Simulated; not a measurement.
# Relaxation around Cu on the Mg site in MgF₂

Cu on the Mg site in MgF₂, a crystal with space group P4₂/mnm: charge state +1, in a supercell of 72 atoms. The atoms were relaxed with PBEsol.

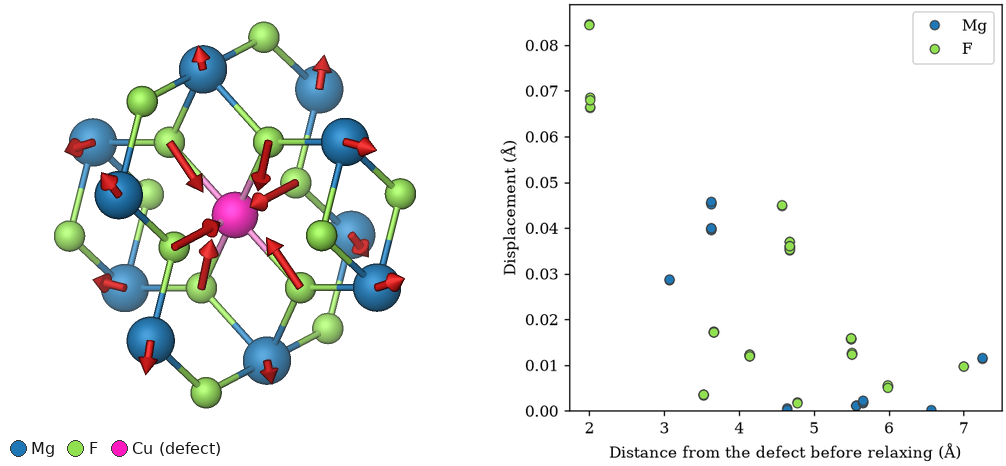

Left: the surroundings of the defect before relaxing, with arrows 18 times as long as the displacements. Right: how far each other atom moves.

The nearest neighbours of the Cu atom are six F. Their distance from it shrinks from 2.00 to 1.93 Å on average. The largest displacement of another atom is 0.08 Å; beyond 4.6 Å, half the shortest distance between a defect and its periodic image, no atom moves by more than 0.04 Å.

Measured cost: 2.3 min on 4 threads of Arm Neoverse V1, shared host (relaxation of atoms, PBEsol, Mg23CuF48, 72 atoms, charge +1, k-mesh 1×1×1, cutoff 420 eV).
